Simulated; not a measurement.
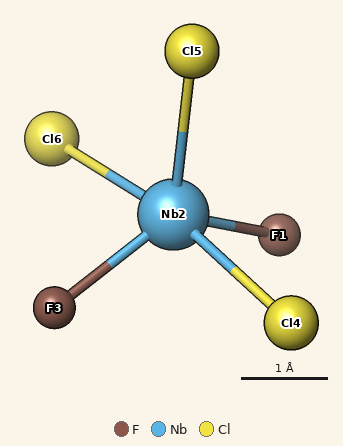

The structure as given in the input (ball-and-stick view, seen at a tilt; atoms are numbered from 1 in the order of the input). Sticks mark near contacts.

**Single-point calculation, with input and output: NbCl$_{3}$F$_{2}$**

- system: NbCl$_{3}$F$_{2}$, SMILES [F][Nb]([F])([Cl])([Cl])[Cl]
- method: RKS wB97M-V/cc-pVTZ-DK

The geometry comes from this level: PBE0-D4/def2-TZVP.

### Output
```
Functional definition: wB97M-V
  name "wB97M-V"
  cite "Mardirossian & Head-Gordon, J. Chem. Phys. 144, 214110 (2016) doi:10.1063/1.4952647"
  cite "Becke, J. Chem. Phys. 107, 8554 (1997) doi:10.1063/1.475007"
  cite "Vydrov & Van Voorhis, J. Chem. Phys. 133, 244103 (2010) doi:10.1063/1.3521275"
  # Of w^i u^j: cxij and so on, Table III.
  parameter omega = 0.3/bohr
  parameter cx = 0.15
  parameter cx01 = 1.007
  parameter cx10 = 0.259
  parameter css00 = 0.443
  parameter css04 = -1.437
  parameter css10 = -4.535
  parameter css20 = -3.390
  parameter css43 = 4.278
  parameter cos00 = 1.000
  parameter cos10 = 1.358
  parameter cos20 = 2.924
  parameter cos21 = -8.812
  parameter cos60 = -1.390
  parameter cos61 = 9.142
  parameter b = 6.0
  parameter c = 0.01
  gx(w, u) = 1 - cx + cx01*u + cx10*w
  gss(w, u) = css00 + css04*u^4 + css10*w + css20*w^2 + css43*w^4*u^3
  gos(w, u) = cos00 + cos10*w + (cos20 + cos21*u)*w^2 + (cos60 + cos61*u)*w^6
  exchange = spin_sum(e_x_unif_sr(omega)*gx(b97_w, b97_u_x)) + cx*exact_x_sr(omega) + exact_x_lr(omega)
  correlation = spin_sum(e_c_pw_mod_same_spin*gss(b97_w, b97_u_same))
      + integral(e_c_pw_mod_opposite_spin*gos(b97_w_opposite, b97_u_opposite)) + vv10(b, c)
these checks for a lower state are left out or cut short: stability, starts, cluster_reference, orbital_swaps, neighbouring_geometries, increment
1818 factors; their error is unknown
276 factors; integrals over basis functions are off by at most 6.0e-5 eV
mean field evaluation 1: about -147047.1048 eV, gradient 6.2e1 eV
mean field evaluation 2: about -147021.7973 eV, gradient 1.5e2 eV
mean field evaluation 4: about -147054.4290 eV, gradient 3.5e0 eV
mean field evaluation 8: about -147054.4527 eV, gradient 7.2e-2 eV
mean field evaluation 16: about -147054.8238 eV, gradient 4.3e-4 eV
mean field -147054.82378495 eV, -5404.1650967573 hartree, gradient 3.1e-6 eV, S^2 0.000000; 0 other end points of the search recorded, 0 dependent functions left out
reference -147054.82387166 eV, -5404.1650999437 hartree; 55, 55 occupied and 184, 184 virtual orbitals, 1818 factors
Total energy: -147054.82387166 eV, -5404.1650999437 hartree
Relativity: scalar
Checks for a lower state left out: stability, starts, cluster_reference, orbital_swaps, neighbouring_geometries, increment
```

This output came from the following input.

### Input
```yaml
crystal:
  periodic: [false, false, false]
  atoms:
    - {symbol: F, position_ang: [-1.843549, -0.067143, 0.073323]}
    - {symbol: Nb, position_ang: [-0.008227, -0.028260, 0.023124]}
    - {symbol: F, position_ang: [1.210450, -0.701635, 1.220555]}
    - {symbol: Cl, position_ang: [-0.085827, -2.129608, -0.932279]}
    - {symbol: Cl, position_ang: [0.877661, 0.995061, -1.769312]}
    - {symbol: Cl, position_ang: [-0.108508, 1.867585, 1.338488]}
basis:
  gaussian: {orbitals: cc-pVTZ-DK}
hamiltonian: {xc: {name: wB97M-V}}
scf: {lower_state_search: off}
```

Command:
```bash
dft run in.yaml --threads 4 --pin off --events-out ev --progress --plain --max-ram 10444MiB
```

### Summary

| quantity | value |
| --- | --- |
| outcome | converged |
| total energy | −147054.8239 eV |
| hardware | 4 threads of Arm Neoverse V1, 23 GiB of memory available, shared host |
| wall time | 15 s (CPU time 53 s) |
| peak memory | 1.1 GiB |
